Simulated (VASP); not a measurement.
# Shielding tensors and field gradients of MgO

Wanted: the shieldings and field gradients at the nuclei of MgO. The cell has space group P6_3/mmc, a computed entry that need not be the common form of this compound. The start is a computed cell from the Materials Project.

Program: VASP 6.6.1. Level of theory: r2SCAN; plane waves and PAW (Mg, O), in the first sound run; inputs show where later runs differ. Results are calculated unless marked as measured.

## Step 1: Starting point

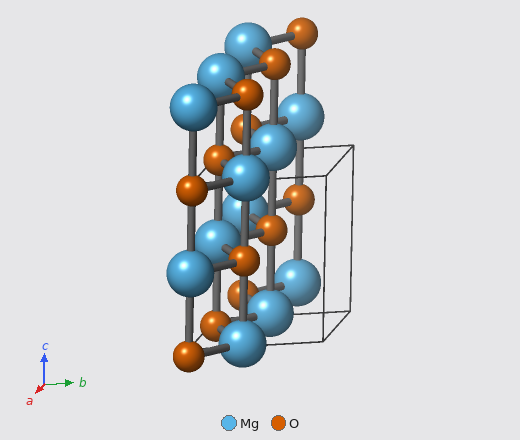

The starting structure, seen slightly off an axis (magnesium blue, oxygen orange). 3×1×2 cells are drawn.

## Step 2: Relaxation

The atoms are relaxed first inside the given cell, which is kept (ISIF = 2), since local probes depend on the positions.

INCAR

```
SYSTEM = MgO
PREC = Accurate
ENCUT = 520
EDIFF = 1E-06
NELM = 100
ISMEAR = 0
SIGMA = 0.05
LREAL = .FALSE.
ALGO = Normal
METAGGA = R2SCAN
LASPH = .TRUE.
NBANDS = 14
LWAVE = .FALSE.
LCHARG = .FALSE.
KPAR = 2
IBRION = 2
NSW = 60
ISIF = 2
EDIFFG = -0.01
```

POSCAR

```
MgO
1.0
    3.4863778627      0.0000000000      0.0000000000
   -1.7431889314      3.0192917963      0.0000000000
    0.0000000000      0.0000000000      4.1780412200
Mg O
2 2
Direct
    0.3333333333      0.6666666667      0.2500000000
    0.6666666667      0.3333333333      0.7500000000
    0.3333333333      0.6666666667      0.7500000000
    0.6666666667      0.3333333333      0.2500000000
```

KPOINTS

```
Automatic mesh
0
Gamma
7 7 5
0 0 0
```

PAW data sets: Mg and O (PBE family, release 64).

Launch:

```console
> mpirun -np 2 vasp_std
```

What it wrote:

```text
[banner, memory and clock lines left out]
running    2 mpi-ranks, on    1 nodes
 distrk:  each k-point on    1 cores,    2 groups
 distr:  one band on    1 cores,    1 groups

 POSCAR found type information on POSCAR MgO
 POSCAR found :  2 types and       4 ions
|                                                                             |
|               ----> ADVICE to this user running VASP <----                  |
|                                                                             |
|     You enforced a specific xc type in the INCAR file but a different       |
|     [... a line on the potential file left out ...]
|     I HOPE YOU KNOW WHAT YOU ARE DOING!                                     |
|                                                                             |

 LDA part: xc-table for (None), standard interpolation
 POSCAR, INCAR and KPOINTS ok, starting setup
 FFT: planning ... GRIDC
 FFT: planning ... GRID_SOFT
 FFT: planning ... GRID
 WAVECAR not read
 entering main loop
       N       E                     dE             d eps       ncg     rms          rms(c)
DAV:   1     0.628369394713E+02    0.62837E+02   -0.82289E+03   672   0.107E+03
DAV:   2    -0.353251166017E+02   -0.98162E+02   -0.87199E+02   904   0.224E+02
DAV:   3    -0.404525548715E+02   -0.51274E+01   -0.50913E+01   876   0.546E+01
DAV:   4    -0.404830580693E+02   -0.30503E-01   -0.30501E-01   768   0.471E+00
DAV:   5    -0.404832120354E+02   -0.15397E-03   -0.15396E-03   882   0.343E-01    0.106E+01
DAV:   6    -0.318243732700E+02    0.86588E+01   -0.79729E+00   714   0.222E+01    0.297E+00
DAV:   7    -0.320459545763E+02   -0.22158E+00   -0.54414E-01   834   0.546E+00    0.225E+00
DAV:   8    -0.320826715603E+02   -0.36717E-01   -0.16703E-01   702   0.473E+00    0.926E-01
DAV:   9    -0.320713370636E+02    0.11334E-01   -0.78460E-02   822   0.254E+00    0.361E-01
DAV:  10    -0.320699295558E+02    0.14075E-02   -0.81545E-03   720   0.841E-01    0.303E-02
DAV:  11    -0.320699432144E+02   -0.13659E-04   -0.22453E-04   774   0.143E-01    0.411E-03
DAV:  12    -0.320699470585E+02   -0.38441E-05   -0.11661E-05   846   0.272E-02    0.108E-02
DAV:  13    -0.320699444218E+02    0.26367E-05   -0.97322E-06   822   0.262E-02    0.246E-03
DAV:  14    -0.320699438657E+02    0.55608E-06   -0.32075E-07   444   0.511E-03
   1 F= -.32069944E+02 E0= -.32069944E+02  d E =-.320699E+02
 curvature:   0.00 expect dE= 0.000E+00 dE for cont linesearch  0.000E+00
 trial: gam= 0.00000 g(F)=  0.106E-44 g(S)=  0.000E+00 ort = 0.000E+00 (trialstep = 0.100E+01)
 search vector abs. value=  0.100E-09
 reached required accuracy - stopping structural energy minimisation
```

Elapsed: 21 s, on 2 MPI ranks of Intel Xeon 6975P-C (Granite Rapids), shared host; peak memory 0.32 GiB.

Lines that name or quote the potential files are left out of all logs, and their timing lines are given in words.

Parts of OUTCAR (step 2):

```text
ion  position               nearest neighbor table
   1  0.333  0.667  0.250-   4 2.01   4 2.01   4 2.01   3 2.09   3 2.09   2 2.90   2 2.90   2 2.90
                             2 2.90   2 2.90   2 2.90
   2  0.667  0.333  0.750-   3 2.01   3 2.01   3 2.01   4 2.09   4 2.09   1 2.90   1 2.90   1 2.90
                             1 2.90   1 2.90   1 2.90
   3  0.333  0.667  0.750-   2 2.01   2 2.01   2 2.01   1 2.09   1 2.09
   4  0.667  0.333  0.250-   1 2.01   1 2.01   1 2.01   2 2.09   2 2.09

  LATTYP: Found a hexagonal cell.
 ALAT       =     3.4863778627
 C/A-ratio  =     1.1983902447

 Subroutine GETGRP returns: Found 24 space group operations
 (whereof 12 operations were pure point group operations)

The static configuration has the point symmetry D_3d.
 The point group associated with its full space group is D_6h.

 Found     24 irreducible k-points:

   k-points           NKPTS =     24   k-points in BZ     NKDIM =     24   number of bands    NBANDS=     14

   dimension x,y,z NGX =    28 NGY =   28 NGZ =   32
   dimension x,y,z NGXF=    56 NGYF=   56 NGZF=   64

   ENCUT  =  520.0 eV  38.22 Ry    6.18 a.u.   6.48  6.48  7.77*2*pi/ulx,y,z

   NELECT =      16.0000    total number of electrons

 k-points in reciprocal lattice and weights: Automatic mesh
   0.00000000  0.00000000  0.00000000       0.004
   0.14285714  0.00000000  0.00000000       0.024
   0.28571429  0.00000000  0.00000000       0.024
   0.42857143  0.00000000  0.00000000       0.024
   0.14285714  0.14285714  0.00000000       0.024
   0.28571429  0.14285714  0.00000000       0.049
   0.42857143  0.14285714  0.00000000       0.024
   0.28571429  0.28571429  0.00000000       0.024
   0.00000000  0.00000000  0.20000000       0.008
[...]
0.42857143  0.14285714  0.40000000       0.049
   0.28571429  0.28571429  0.40000000       0.049

 average (electrostatic) potential at core
       1 -39.4222       2 -39.4222       3 -74.5253       4 -74.5253

 E-fermi :   1.8962

 k-point     1 :       0.0000    0.0000    0.0000
  band No.  band energies     occupation
    ...
      4      -0.1736      2.00000
      5      -0.1736      2.00000
      6       0.7635      2.00000
      7       0.7635      2.00000
      8       1.5942      2.00000
      9       5.6787      0.00000
     10      11.9910      0.00000
     11      14.7868      0.00000
     12      15.0520      0.00000
     13      15.0520      0.00000
    ...

 k-point     2 :       0.1429    0.0000    0.0000
  band No.  band energies     occupation
    ...
      4      -0.4921      2.00000
      5      -0.3246      2.00000
      6       0.3558      2.00000
      7       0.8539      2.00000
      8       1.4287      2.00000
      9       6.4891      0.00000
     10      12.5123      0.00000
     11      13.9971      0.00000
     12      14.3527      0.00000
     13      15.4422      0.00000
    ...

 k-point     3 :       0.2857    0.0000    0.0000
  band No.  band energies     occupation
    ...
      4      -1.2963      2.00000
      5      -0.5896      2.00000
      6      -0.1053      2.00000
      7       0.9768      2.00000
      8       0.9840      2.00000
      9       8.0230      0.00000
     10      12.3809      0.00000
     11      13.2079      0.00000
     12      14.0342      0.00000
     13      16.2226      0.00000
    ...

  Total       -0.2054292     -0.2054292     -0.1619013      0.0000000     -0.0000000      0.0000000
  in kB       -7.4837700     -7.4837700     -5.8980545      0.0000000     -0.0000000      0.0000000
  external PRESSURE =      -6.9551981 kB  Pullay stress =       0.0000000 kB

  energy-cutoff  :      520.00
  volume of cell :       43.98
      direct lattice vectors                 reciprocal lattice vectors
     3.486377863  0.000000000  0.000000000     0.286830642  0.165601748  0.000000000
    -1.743188931  3.019291796  0.000000000     0.000000000  0.331203497  0.000000000
     0.000000000  0.000000000  4.178041220     0.000000000  0.000000000  0.239346609

 POSITION                                       TOTAL-FORCE (eV/Angst)
 -----------------------------------------------------------------------------------
     -0.00000      2.01286      1.04451         0.000000      0.000000     -0.000000
      1.74319      1.00643      3.13353        -0.000000     -0.000000     -0.000000
     -0.00000      2.01286      3.13353        -0.000000      0.000000      0.000000
      1.74319      1.00643      1.04451        -0.000000      0.000000      0.000000
 -----------------------------------------------------------------------------------
    total drift:                               -0.000000      0.000000     -0.000000

  FREE ENERGIE OF THE ION-ELECTRON SYSTEM (eV)
  ---------------------------------------------------
  free  energy   TOTEN  =       -32.0699438657 eV

  energy  without entropy=      -32.0699438657  energy(sigma->0) =      -32.06994387

 reached required accuracy - stopping structural energy minimisation

[... 3 further parts left out ...]
```

CONTCAR:

```
MgO
   1.00000000000000
     3.4863778626999999    0.0000000000000000    0.0000000000000000
    -1.7431889314000000    3.0192917963000001    0.0000000000000000
     0.0000000000000000    0.0000000000000000    4.1780412199999999
  Mg              O
     2     2
Direct
     0.3333333332999970    0.6666666667000030    0.2500000000000000
     0.6666666667000030    0.3333333332999970    0.7500000000000000
     0.3333333332999970    0.6666666667000030    0.7500000000000000
     0.6666666667000030    0.3333333332999970    0.2500000000000000
```

The PAW data sets were made with PBE, which is usual practice but a small mismatch for other functionals. The run keeps the 24 symmetry operations of its start, so it cannot find a distortion of lower symmetry.

The forces vanish from the start, and no atom moves.

This step gave:

| Item | Value |
| --- | --- |
| free energy (TOTEN) | -32.07 eV |
| Fermi energy | 1.896 eV |
| pressure | -0.6955 GPa |

The forces stay under 1e-4 eV/Å.

## Step 3: Ground state

This step: LDA; plane waves and PAW (Mg, O) (VASP 6.6.1).

Linear response needs an insulator, so the gap is checked first.

INCAR

```
SYSTEM = MgO
PREC = Accurate
ENCUT = 520
EDIFF = 1E-07
NELM = 100
ISMEAR = 0
SIGMA = 0.01
LREAL = .FALSE.
ALGO = Normal
GGA = CA
NBANDS = 14
LORBIT = 11
LWAVE = .FALSE.
LCHARG = .FALSE.
KPAR = 2
```

POSCAR is that of step 2.

KPOINTS

```
Automatic mesh
0
Gamma
7 7 6
0 0 0
```

Launch:

```console
> mpirun -np 2 vasp_std
```

What it wrote:

```text
[banner, memory and clock lines left out]
running    2 mpi-ranks, on    1 nodes
 distrk:  each k-point on    1 cores,    2 groups
 distr:  one band on    1 cores,    1 groups

 POSCAR found type information on POSCAR MgO
 POSCAR found :  2 types and       4 ions
 [... a notice as in an earlier step ...]

 LDA part: xc-table for (Slater(with rela. corr.)+CA(PZ))
 , standard interpolation
 POSCAR, INCAR and KPOINTS ok, starting setup
 FFT: planning ... GRIDC
 FFT: planning ... GRID_SOFT
 FFT: planning ... GRID
 WAVECAR not read
 entering main loop
       N       E                     dE             d eps       ncg     rms          rms(c)
DAV:   1     0.625470827921E+02    0.62547E+02   -0.77491E+03   904   0.102E+03
DAV:   2    -0.254601820138E+02   -0.88007E+02   -0.78716E+02  1190   0.213E+02
DAV:   3    -0.299892408532E+02   -0.45291E+01   -0.45060E+01  1100   0.512E+01
DAV:   4    -0.300118243178E+02   -0.22583E-01   -0.22580E-01  1052   0.415E+00
DAV:   5    -0.300119510098E+02   -0.12669E-03   -0.12668E-03  1124   0.304E-01    0.104E+01
DAV:   6    -0.264735565663E+02    0.35384E+01   -0.11056E+01  1004   0.267E+01    0.354E+00
DAV:   7    -0.263707556288E+02    0.10280E+00   -0.25482E-01   974   0.390E+00    0.204E+00
DAV:   8    -0.263064032501E+02    0.64352E-01   -0.12088E-01  1046   0.370E+00    0.517E-01
DAV:   9    -0.263032893165E+02    0.31139E-02   -0.15546E-02  1100   0.110E+00    0.120E-01
DAV:  10    -0.263033139571E+02   -0.24641E-04   -0.65067E-04   956   0.236E-01    0.169E-02
DAV:  11    -0.263033095340E+02    0.44230E-05   -0.30200E-05  1154   0.454E-02    0.876E-03
DAV:  12    -0.263033095992E+02   -0.65127E-07   -0.73070E-07   974   0.664E-03
   1 F= -.26303310E+02 E0= -.26303310E+02  d E =-.234712E-27
```

It took 7.2 s on 2 MPI ranks; peak memory 0.28 GiB.

OUTCAR, selected parts (step 3):

```text
 Found     32 irreducible k-points:

   k-points           NKPTS =     32   k-points in BZ     NKDIM =     32   number of bands    NBANDS=     14

   NELECT =      16.0000    total number of electrons

 E-fermi :   1.7056

 k-point     1 :       0.0000    0.0000    0.0000
  band No.  band energies     occupation
    ...
      4      -0.1263      2.00000
      5      -0.1263      2.00000
      6       0.8202      2.00000
      7       0.8202      2.00000
      8       1.6330      2.00000
      9       4.9747      0.00000
     10      10.8972      0.00000
     11      13.7040      0.00000
     12      13.9133      0.00000
     13      13.9133      0.00000
    ...

 k-point     2 :       0.1429    0.0000    0.0000
  band No.  band energies     occupation
    ...
      4      -0.4610      2.00000
      5      -0.2788      2.00000
      6       0.3763      2.00000
      7       0.9093      2.00000
      8       1.4658      2.00000
      9       5.7994      0.00000
     10      11.4067      0.00000
     11      12.8825      0.00000
     12      13.3099      0.00000
     13      14.2850      0.00000
    ...

  Total       -1.0035605     -1.0035605     -1.1099077      0.0000000     -0.0000000      0.0000000
  in kB      -36.5596367    -36.5596367    -40.4338594      0.0000000     -0.0000000      0.0000000
  external PRESSURE =     -37.8510443 kB  Pullay stress =       0.0000000 kB

 POSITION                                       TOTAL-FORCE (eV/Angst)
 -----------------------------------------------------------------------------------
     -0.00000      2.01286      1.04451        -0.000000     -0.000000     -0.000000
      1.74319      1.00643      3.13353        -0.000000      0.000000     -0.000000
     -0.00000      2.01286      3.13353         0.000000      0.000000      0.000000
      1.74319      1.00643      1.04451        -0.000000     -0.000000      0.000000
 -----------------------------------------------------------------------------------
    total drift:                               -0.000000      0.000000     -0.000000

  FREE ENERGIE OF THE ION-ELECTRON SYSTEM (eV)
  ---------------------------------------------------
  free  energy   TOTEN  =       -26.3033095992 eV

  energy  without entropy=      -26.3033095992  energy(sigma->0) =      -26.30330960

 total charge
# of ion       s       p       d       tot
------------------------------------------
    1        0.161   0.191   0.084   0.437
    2        0.161   0.191   0.084   0.437
    3        1.531   3.533   0.000   5.064
    4        1.531   3.533   0.000   5.064
--------------------------------------------------
tot          3.385   7.447   0.168  11.000

[... 7 parts as in an earlier step ...]

[... 6 further parts left out ...]
```

The gap is read on the k-mesh alone, so it is an upper bound where the band edges lie off the mesh. The PAW data sets were made with PBE, though LDA sets exist; this is a small mismatch.

This step gave:

- free energy (TOTEN): -26.30 eV
- Fermi energy: 1.706 eV
- pressure: -3.785 GPa
- gap on the k-mesh: 3.342 eV
- least direct gap on the k-mesh: 3.342 eV

The cell has a gap of 3.34 eV on this mesh and a pressure of -3.8 GPa, which holds the misfit of the given cell and coordinates with this functional, and any error of cutoff, mesh and data sets.

(Continued in part 2 of 5.)

[Lines on the potential files, build, host, timing and source positions are cut from VASP's logs without a mark.]

[Logs are printed without paths, hosts, clocks, repeated set-up lines and the standing remarks that a program may print on its own settings, such as how far it seeks lower states.]

[Hosts, paths, dates, database ids (printed as entryN), source tags and the programs' standing remarks are cut or masked in the printed files.]
